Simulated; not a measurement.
# Relaxation around Co on the B site in BP

Co on the B site in BP, a crystal with space group F4̄3m: neutral, in a supercell of 54 atoms whose total spin moment was set to 2 μB. The atoms were relaxed with r²SCAN.

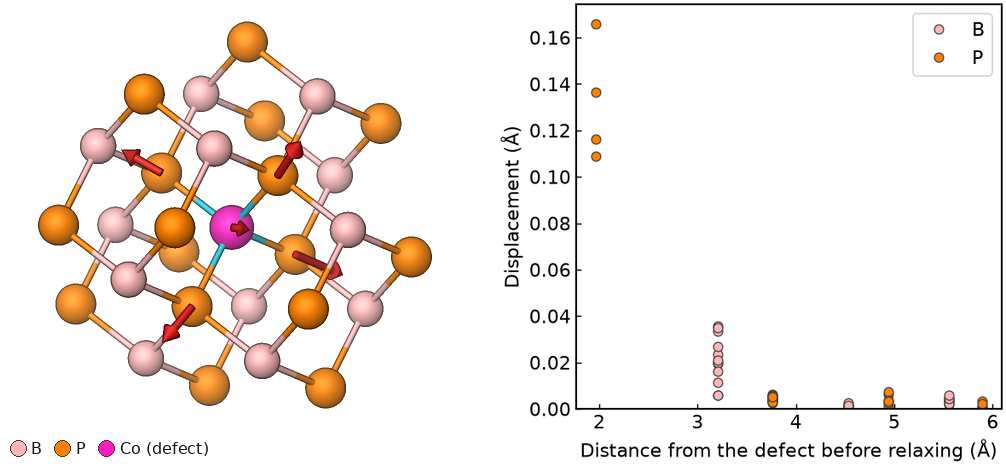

Left: the surroundings of the defect before relaxing, with arrows 9 times as long as the displacements. Right: how far each other atom moves.

The nearest neighbours of the Co atom are four P. Their distance from it grows from 1.96 to 2.10 Å on average. The largest displacement of another atom is 0.17 Å; beyond 4.8 Å, half the shortest distance between a defect and its periodic image, no atom moves by more than 0.01 Å.

Run time: 6.5 min on 4 threads of Arm Neoverse V1, shared host (relaxation of atoms, r2SCAN, spin-polarised, CoB26P27, 54 atoms, k-mesh 2×2×2, cutoff 500 eV).
